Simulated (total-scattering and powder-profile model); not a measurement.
# Thermal motion in the pair distribution function of V₄GaS₈

V₄GaS₈ in the trigonal space group R3m, a = 6.799 Å and c = 16.782 Å. G(r) was computed for X-rays from the same positions with three strengths of thermal motion, and cut at Q = 25 Å⁻¹.

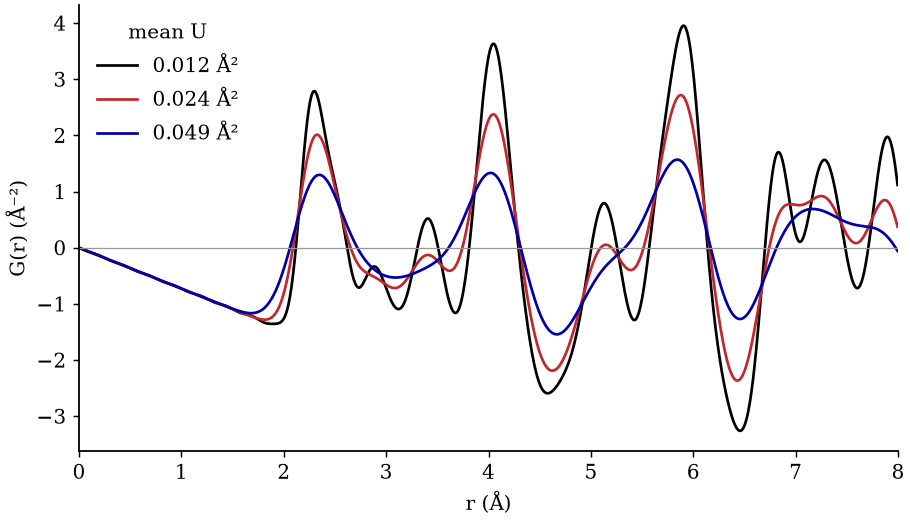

The highest peak shown, at 5.90 Å, sinks from 4.0 to 1.6 Å⁻² as the mean square displacement of the atoms (along one direction) goes from 0.012 to 0.049 Å². A pair's distance spreads by the displacements of both atoms, so its peak has the variance Uᵢ + Uⱼ; the number of pairs, and with it the area, stays. The model lets near neighbours move partly together, which keeps the first peaks sharper than the far ones.
